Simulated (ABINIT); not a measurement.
# AlN (P6_3mc): the gap against temperature

Wanted: the electron-phonon correction to the gap of AlN (P6_3mc).

Calculated with ABINIT 10.8.3; DFT LDA, scalar-relativistic, plane waves, PseudoDojo norm-conserving pseudopotentials.

The database entry behind the starting cell differs from later determinations by our own check (inner coordinate u about 0.002 short), so it need not match the best structure at ambient conditions.

### Step 1. Set-up

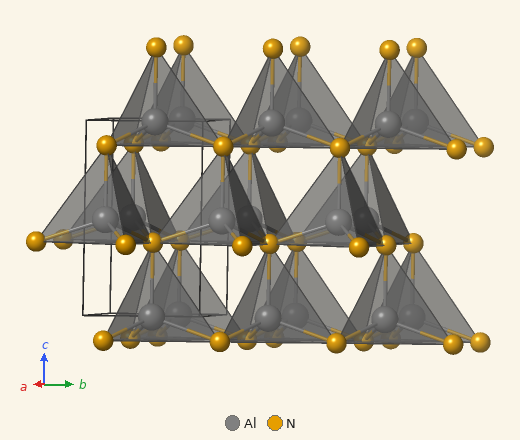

The cell as given, slightly off an axis (aluminium grey, nitrogen orange). 2×3×1 cells are drawn. Some periodic images of atoms are drawn too.

Coordinates:

```cif
data_structure
_symmetry_space_group_name_H-M 'P6_3mc'
_symmetry_Int_Tables_number 186
_cell_length_a 3.1130
_cell_length_b 3.1130
_cell_length_c 4.9810
_cell_angle_alpha 90.000
_cell_angle_beta 90.000
_cell_angle_gamma 120.000
_cell_volume 41.80
loop_
_atom_site_label
_atom_site_type_symbol
_atom_site_symmetry_multiplicity
_atom_site_Wyckoff_symbol
_atom_site_fract_x
_atom_site_fract_y
_atom_site_fract_z
_atom_site_occupancy
Al1 Al 2 b 0.33333 0.66667 0.00000 1
N1 N 2 b 0.33333 0.66667 0.38000 1
```

### Step 2. A first look

A first run with smearing and empty bands tells whether the crystal has a gap, which decides between fixed occupations and smearing later on.

Input file probe.abi:

```
# ground state
tolvrs 1.0d-08
prtden 1
prtwf 1
prtpot 1

# basis, mesh and filling
ecut 36.0
ngkpt 6 6 4
nshiftk 1
shiftk 0.0 0.0 0.0
istwfk *1
occopt 7
tsmear 0.005
nband 14
nstep 100
diemac 9.0
prtebands 0
prtgsr 0
useylm 1

# cell and atoms
acell 3*1.0 Angstrom
rprim 
    3.112999999 0.0 0.0
    -1.556499999 2.695937081 0.0
    0.0 0.0 4.981
ntypat 2
znucl 13 7
natom 4
typat 1 1 2 2
xred 
    1/3 2/3 0.0
    2/3 1/3 0.5
    1/3 2/3 0.3800000000
    2/3 1/3 0.8800000000
pp_dirpath "./pseudo"
pseudos "Al.upf, N.upf"
```

Command:

```console
$ OMP_NUM_THREADS=1 mpirun -n 16 abinit probe.abi > probe.log
```

Numbers of over 12 decimals in the logs are rounded to 6 here.

probe.abo, the main output file:

```text
[banners, grids, parts of the stress and lines that vanish by symmetry left out]
- input  file    -> probe.abi
- output file    -> probe.abo
- root for input  files -> probei
[...]
Symmetries : space group P6_3 m c (#186); Bravais hP (primitive hexag.)
[...]
mpw =        2934          nfft =       55296          nkpt =          21
[...]
== DATASET  1 ==================================================================
[...]
-    --> not optimal distribution: autoparal keyword recommended in input file <--
[...]
cutoff_energies: {ecut:  36.0, pawecutdg:  -1.0, }
[...]
ETOT  1  -25.360014756456    -2.536E+01 5.052E-02 9.222E+02
 ETOT  2  -25.371675986815    -1.166E-02 1.943E-02 8.878E+02
 ETOT  3  -25.684805886128    -3.131E-01 1.189E-02 2.022E+00
 ETOT  4  -25.686105877264    -1.300E-03 1.120E-02 1.504E-01
 ETOT  5  -25.686146998922    -4.112E-05 3.018E-03 1.406E-03
 ETOT  6  -25.686147461311    -4.624E-07 3.232E-03 1.523E-04
 ETOT  7  -25.686147527098    -6.579E-08 6.022E-04 9.214E-08
 ETOT  8  -25.686147527109    -1.150E-11 3.587E-04 3.336E-08
 ETOT  9  -25.686147527123    -1.321E-11 6.902E-04 9.070E-10
 At SCF step    9       vres2   =  9.07E-10 < tolvrs=  1.00E-08 =>converged.
[...]
sigma(1 1)=  2.34139197E-04  sigma(3 2)=  0.00000000E+00
  sigma(2 2)=  2.34139197E-04  sigma(3 1)=  0.00000000E+00
  sigma(3 3)=  1.74619077E-04  sigma(2 1)= -4.82100008E-13
[...]
convergence: {deltae: -1.321E-11, res2:  9.070E-10, residm:  6.902E-04, diffor: null, }
etotal    :  -2.56861475E+01
[...]
sigma(1 1)=  2.34139197E-04  sigma(3 2)=  0.00000000E+00
  sigma(2 2)=  2.34139197E-04  sigma(3 1)=  0.00000000E+00
  sigma(3 3)=  1.74619077E-04  sigma(2 1)= -4.82100008E-13
[...]
- sigma(1 1)=  6.88861299E+00  sigma(3 2)=  0.00000000E+00
- sigma(2 2)=  6.88861300E+00  sigma(3 1)=  0.00000000E+00
- sigma(3 3)=  5.13747060E+00  sigma(2 1)= -1.41838719E-08
[...]
fcart      1.8308853050E-28  2.0084180351E-27 -2.2435203428E-03
           strten      2.3413919653E-04  2.3413919676E-04  1.7461907662E-04
================================================================================

[key lines of the parts left out:]
pressure_GPa:  -6.3049E+00
```

Run time: 3.6 s. Hardware: 16 MPI ranks of Arm Neoverse V2, shared host.

This step gave:

```yaml
volume_per_atom: 10.45 Å³
pressure: -6.305 GPa
gap_on_the_k_mesh: 4.255 eV
```

A gap of 4.3 eV opens on this mesh, so the crystal is taken as an insulator; the printed pressure holds the stress of the finite basis too.

### Step 3. Relaxation

The harmonic expansion needs vanishing forces, and a free crystal bears no stress, so cell and atoms are brought to rest. Stress is more sensitive to the basis than forces are: the last 3 Ha under the cutoff are smoothed with ecutsm, and the cutoff is raised above that of the later runs.

Input file relax.abi:

```
# relaxation
ionmov 2
optcell 2
dilatmx 1.08
ntime 40
tolmxf 1.0d-05
tolvrs 1.0d-14
prtwf 0
prtden 0
chksymtnons 0

# basis, mesh and filling
ecut 44.0
ecutsm 3.0
ngkpt 9 9 6
nshiftk 1
shiftk 0.0 0.0 0.0
istwfk *1
occopt 1
nband 8
nstep 100
diemac 9.0
prtebands 0
prtgsr 0
useylm 1

# cell and atoms
acell 3*1.0 Angstrom
rprim 
    3.112999999 0.0 0.0
    -1.556499999 2.695937081 0.0
    0.0 0.0 4.981
ntypat 2
znucl 13 7
natom 4
typat 1 1 2 2
xred 
    1/3 2/3 0.0
    2/3 1/3 0.5
    1/3 2/3 0.3800000000
    2/3 1/3 0.8800000000
pp_dirpath "./pseudo"
pseudos "Al.upf, N.upf"
```

Command:

```console
$ OMP_NUM_THREADS=1 mpirun -n 16 abinit relax.abi > relax.log
```

relax.abo, the main output file:

```text
[banners, grids, parts of the stress and lines that vanish by symmetry left out]
- input  file    -> relax.abi
- output file    -> relax.abo
- root for input  files -> relaxi
[...]
Symmetries : space group P6_3 m c (#186); Bravais hP (primitive hexag.)
[...]
mpw =        4987          nfft =      102400          nkpt =          48
[...]
== DATASET  1 ==================================================================
[...]
cutoff_energies: {ecut:  44.0, pawecutdg:  -1.0, }
[...]
ETOT  1  -25.376081538977    -2.538E+01 2.381E-01 1.397E+03
 ETOT  2  -25.484159559124    -1.081E-01 7.190E-04 1.051E+03
 ETOT  3  -25.684900115357    -2.007E-01 2.123E-03 1.015E+01
 ETOT  4  -25.686552445543    -1.652E-03 2.053E-05 1.378E-01
 ETOT  5  -25.686577515168    -2.507E-05 4.911E-07 2.607E-04
[...]
At SCF step   11       vres2   =  1.95E-15 < tolvrs=  1.00E-14 =>converged.
[...]
sigma(1 1)=  2.18074929E-04  sigma(3 2)=  0.00000000E+00
  sigma(2 2)=  2.18074929E-04  sigma(3 1)=  0.00000000E+00
  sigma(3 3)=  1.57666990E-04  sigma(2 1)= -4.79120534E-13
[...]
convergence: {deltae: -2.025E-13, res2:  1.954E-15, residm:  1.213E-15, diffor: null, }
etotal    :  -2.56865776E+01
[...]
ETOT  1  -25.683664895589    -2.568E+01 2.442E+01 2.217E+01
[...]
At SCF step   10       vres2   =  6.87E-15 < tolvrs=  1.00E-14 =>converged.
[...]
sigma(1 1)=  8.64075401E-05  sigma(3 2)=  0.00000000E+00
  sigma(2 2)=  8.64075403E-05  sigma(3 1)=  0.00000000E+00
  sigma(3 3)=  6.63185209E-05  sigma(2 1)= -4.70661370E-13
[...]
convergence: {deltae: -2.807E-13, res2:  6.872E-15, residm:  3.983E-17, diffor: null, }
etotal    :  -2.56873057E+01
[...]
ETOT  1  -25.685822422925    -2.569E+01 1.429E-01 9.976E+00
[...]
At SCF step   10       vres2   =  4.37E-15 < tolvrs=  1.00E-14 =>converged.
[...]
sigma(1 1)= -7.37075629E-06  sigma(3 2)=  0.00000000E+00
  sigma(2 2)= -7.37075608E-06  sigma(3 1)=  0.00000000E+00
  sigma(3 3)=  3.97595807E-06  sigma(2 1)= -4.64200277E-13
[...]
convergence: {deltae:  3.801E-13, res2:  4.368E-15, residm:  2.038E-17, diffor: null, }
etotal    :  -2.56874424E+01
[...]
ETOT  1  -25.687442597712    -2.569E+01 5.727E-09 1.600E-02
[...]
At SCF step    9       vres2   =  1.63E-16 < tolvrs=  1.00E-14 =>converged.
[...]
sigma(1 1)= -4.29904142E-06  sigma(3 2)=  0.00000000E+00
  sigma(2 2)= -4.29904120E-06  sigma(3 1)=  0.00000000E+00
  sigma(3 3)=  5.45648642E-06  sigma(2 1)= -4.64462659E-13
[...]
convergence: {deltae:  1.350E-13, res2:  1.629E-16, residm:  1.346E-18, diffor: null, }
etotal    :  -2.56874447E+01
[...]
ETOT  1  -25.687412529460    -2.569E+01 6.528E+00 3.235E-01
[...]
At SCF step    9       vres2   =  6.21E-15 < tolvrs=  1.00E-14 =>converged.
[...]
sigma(1 1)=  1.81105941E-06  sigma(3 2)=  0.00000000E+00
  sigma(2 2)=  1.81105963E-06  sigma(3 1)=  0.00000000E+00
[...]
convergence: {deltae:  4.263E-13, res2:  6.206E-15, residm:  1.325E-16, diffor: null, }
etotal    :  -2.56874507E+01
[...]
ETOT  1  -25.687448971963    -2.569E+01 1.846E-05 1.394E-02
[...]
At SCF step    9       vres2   =  4.99E-17 < tolvrs=  1.00E-14 =>converged.
[...]
convergence: {deltae:  4.619E-14, res2:  4.988E-17, residm:  4.165E-19, diffor: null, }
etotal    :  -2.56874509E+01
[...]
ETOT  1  -25.687450755508    -2.569E+01 3.647E-07 1.358E-03
[...]
At SCF step    8       vres2   =  7.17E-16 < tolvrs=  1.00E-14 =>converged.
[...]
sigma(2 2)= -1.18227331E-07  sigma(3 1)=  0.00000000E+00
  sigma(3 3)=  3.52355579E-07  sigma(2 1)= -4.65242360E-13
[...]
convergence: {deltae:  1.457E-13, res2:  7.174E-16, residm:  7.092E-18, diffor: null, }
etotal    :  -2.56874510E+01
[...]
ETOT  1  -25.687450969281    -2.569E+01 3.958E-11 3.376E-05
[...]
ETOT  7  -25.687450973598    -4.619E-14 6.066E-18 1.553E-14
 ETOT  8  -25.687450973598     8.527E-14 5.101E-19 7.833E-17
 At SCF step    8       vres2   =  7.83E-17 < tolvrs=  1.00E-14 =>converged.
[...]
sigma(1 1)= -7.81652406E-08  sigma(3 2)=  0.00000000E+00
  sigma(2 2)= -7.81650267E-08  sigma(3 1)=  0.00000000E+00
  sigma(3 3)=  5.26140258E-08  sigma(2 1)= -4.65259142E-13
[...]
convergence: {deltae:  8.527E-14, res2:  7.833E-17, residm:  5.101E-19, diffor: null, }
etotal    :  -2.56874510E+01
[...]
At Broyd/MD step   8, gradients are converged :
[...]
sigma(1 1)= -7.81652406E-08  sigma(3 2)=  0.00000000E+00
  sigma(2 2)= -7.81650267E-08  sigma(3 1)=  0.00000000E+00
  sigma(3 3)=  5.26140258E-08  sigma(2 1)= -4.65259142E-13
[...]
- sigma(1 1)= -2.29970077E-03  sigma(3 2)=  0.00000000E+00
- sigma(2 2)= -2.29969448E-03  sigma(3 1)=  0.00000000E+00
- sigma(3 3)=  1.54795808E-03  sigma(2 1)= -1.36883965E-08
[...]
fcart      5.5475199170E-28 -2.0284793412E-27  4.1515651917E-06
           strten     -7.8165240561E-08 -7.8165026668E-08  5.2614025805E-08
================================================================================

[key lines of the parts left out:]
pressure_GPa:   1.0171E-03
Total energy (etotal) [Ha]= -2.56874509735980E+01
```

Elapsed: 31 s, on 16 MPI ranks.

Step by step:

| step | energy less that of the first step (eV) | largest force (eV/Å) | volume (Å³) |
| --- | --- | --- | --- |
| 1 | 0.0000 | 0.1142 | 41.80 |
| 2 | -0.0198 | 0.0737 | 41.06 |
| 3 | -0.0235 | 0.0336 | 40.58 |
| 4 | -0.0236 | 0.0287 | 40.59 |
| 5 | -0.0238 | 0.0019 | 40.61 |
| 6 | -0.0238 | 0.0012 | 40.60 |
| 7 | -0.0238 | 0.0007 | 40.59 |
| 8 | -0.0238 | 0.0002 | 40.59 |

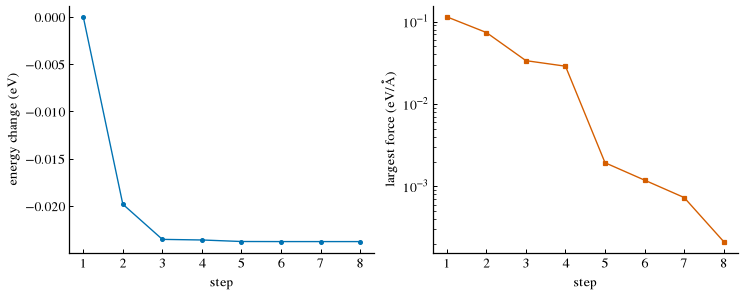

Energy and largest force along the relaxation.

| conventional cell, symmetrised | before | after | change |
| --- | --- | --- | --- |
| a (Å) | 3.113 | 3.082 | -1.0 % |
| b (Å) | 3.113 | 3.082 | -1.0 % |
| c (Å) | 4.981 | 4.934 | -1.0 % |
| volume (Å³/atom) | 10.45 | 10.15 | -2.9 % |

The relaxed structure:

```xyz
4
Lattice="3.0822 0.0000 0.0000 -1.5411 2.6693 0.0000 0.0000 0.0000 4.9336" Properties=species:S:1:pos:R:3 pbc="T T T"
Al    0.0000    1.7795   -0.0048
Al    1.5411    0.8898    2.4620
N     0.0000    1.7795    1.8796
N     1.5411    0.8898    4.3464
```

This step gave:

| Item | Value |
| --- | --- |
| volume per atom | 10.15 Å³ |
| pressure | 0.001017 GPa |

The volume changes by -2.9 % in this run and stands -2.9 % from the first cell.

### Step 4. Ground state

The response is built on these wavefunctions, so the potential is converged far more tightly than an energy would need.

Input file gs.abi:

```
# ground state
tolvrs 1.0d-16
prtden 1
prtwf 1
prtpot 1

# basis, mesh and filling
ecut 36.0
ngkpt 12 12 6
nshiftk 1
shiftk 0.0 0.0 0.0
istwfk *1
occopt 1
nband 8
nstep 100
diemac 9.0
prtebands 0
prtgsr 0
useylm 1

# cell and atoms
acell 3*1.0 Angstrom
rprim 
    3.082212975 0.0 0.0
    -1.541106487 2.669274737 0.0
    0.0 0.0 4.933632388
ntypat 2
znucl 13 7
natom 4
typat 1 1 2 2
xred 
    1/3 2/3 -0.0009771657
    2/3 1/3 0.4990228343
    1/3 2/3 0.3809771657
    2/3 1/3 0.8809771657
pp_dirpath "./pseudo"
pseudos "Al.upf, N.upf"
```

Command:

```console
$ OMP_NUM_THREADS=1 mpirun -n 16 abinit gs.abi > gs.log
```

gs.abo, the main output file:

```text
[banners, grids, parts of the stress and lines that vanish by symmetry left out]
- input  file    -> gs.abi
- output file    -> gs.abo
- root for input  files -> gsi
[...]
Symmetries : space group P6_3 m c (#186); Bravais hP (primitive hexag.)
[...]
mpw =        2848          nfft =       55296          nkpt =          76
[...]
== DATASET  1 ==================================================================
[...]
cutoff_energies: {ecut:  36.0, pawecutdg:  -1.0, }
[...]
ETOT  1  -25.372660096531    -2.537E+01 2.155E-01 7.789E+02
 ETOT  2  -25.487383755496    -1.147E-01 1.969E-03 5.713E+02
 ETOT  3  -25.685590485608    -1.982E-01 2.076E-03 5.001E+00
 ETOT  4  -25.687046861589    -1.456E-03 1.838E-05 7.854E-02
 ETOT  5  -25.687071534029    -2.467E-05 4.765E-07 2.162E-04
[...]
ETOT 12  -25.687071610804    -9.237E-14 1.307E-17 1.725E-15
 ETOT 13  -25.687071610804     1.634E-13 3.595E-19 1.479E-17
 At SCF step   13       vres2   =  1.48E-17 < tolvrs=  1.00E-16 =>converged.
[...]
sigma(1 1)=  1.66446531E-05  sigma(3 2)=  0.00000000E+00
  sigma(2 2)=  1.66446517E-05  sigma(3 1)=  0.00000000E+00
  sigma(3 3)=  1.65995262E-05  sigma(2 1)= -4.73039164E-13
[...]
convergence: {deltae:  1.634E-13, res2:  1.479E-17, residm:  3.595E-19, diffor: null, }
etotal    :  -2.56870716E+01
[...]
sigma(1 1)=  1.66446531E-05  sigma(3 2)=  0.00000000E+00
  sigma(2 2)=  1.66446517E-05  sigma(3 1)=  0.00000000E+00
  sigma(3 3)=  1.65995262E-05  sigma(2 1)= -4.73039164E-13
[...]
- sigma(1 1)=  4.89702602E-01  sigma(3 2)=  0.00000000E+00
- sigma(2 2)=  4.89702559E-01  sigma(3 1)=  0.00000000E+00
- sigma(3 3)=  4.88374923E-01  sigma(2 1)= -1.39172927E-08
[...]
fcart     -7.3966932187E-28 -4.2704828183E-28  6.4783928588E-07
           strten      1.6644653138E-05  1.6644651670E-05  1.6599526224E-05
================================================================================

[key lines of the parts left out:]
pressure_GPa:  -4.8926E-01
```

The job ended after 5 s (16 MPI ranks; 78 s of CPU time).

This step gave:

```yaml
pressure: -0.4893 GPa
```

The cell stands at -0.49 GPa: the relaxation ran with a smoothed and higher cutoff and on another k mesh.

### Step 5. Empty bands

Empty bands on the ground state's density check that the gap assumed so far is there in this cell.

Input file gap.abi:

```
# empty bands on the ground state's density
iscf -2
getden_filepath "gso_DEN"
tolwfr 1.0d-12
nbdbuf 2
prtwf 0

# basis, mesh and filling
ecut 36.0
ngkpt 12 12 6
nshiftk 1
shiftk 0.0 0.0 0.0
istwfk *1
occopt 1
nband 12
nstep 100
diemac 9.0
prtebands 0
prtgsr 0
useylm 1

# cell and atoms
acell 3*1.0 Angstrom
rprim 
    3.082212975 0.0 0.0
    -1.541106487 2.669274737 0.0
    0.0 0.0 4.933632388
ntypat 2
znucl 13 7
natom 4
typat 1 1 2 2
xred 
    1/3 2/3 -0.0009771657
    2/3 1/3 0.4990228343
    1/3 2/3 0.3809771657
    2/3 1/3 0.8809771657
pp_dirpath "./pseudo"
pseudos "Al.upf, N.upf"
```

Command:

```console
$ OMP_NUM_THREADS=1 mpirun -n 16 abinit gap.abi > gap.log
```

gap.abo, the main output file:

```text
[banners, grids, parts of the stress and lines that vanish by symmetry left out]
- input  file    -> gap.abi
- output file    -> gap.abo
- root for input  files -> gapi
[...]
Symmetries : space group P6_3 m c (#186); Bravais hP (primitive hexag.)
[...]
mpw =        2848          nfft =       55296          nkpt =          76
[...]
== DATASET  1 ==================================================================
[...]
cutoff_energies: {ecut:  36.0, pawecutdg:  -1.0, }
[...]
-outvars: echo values of variables after computation
            acell      1.8897261259E+00  1.8897261259E+00  1.8897261259E+00 Bohr
================================================================================
```

Run time: 4 s. Hardware: 16 MPI ranks; 62 s of CPU time.

Numbers from this step:

| Property | Result |
| --- | --- |
| gap on the k-mesh | 4.491 eV |

In this cell the gap on the mesh is 4.5 eV, direct, so fixed occupations hold.

(Part 1 of 5 ends here.)

[Host names and launcher messages were left out of these logs when they were recorded.]

[Logs are printed without paths, hosts, clocks, repeated set-up lines and the standing remarks that a program may print on its own settings, such as how far it seeks lower states.]

[Hosts, paths, dates, database ids (printed as entryN), source tags and the programs' standing remarks are cut or masked in the printed files.]
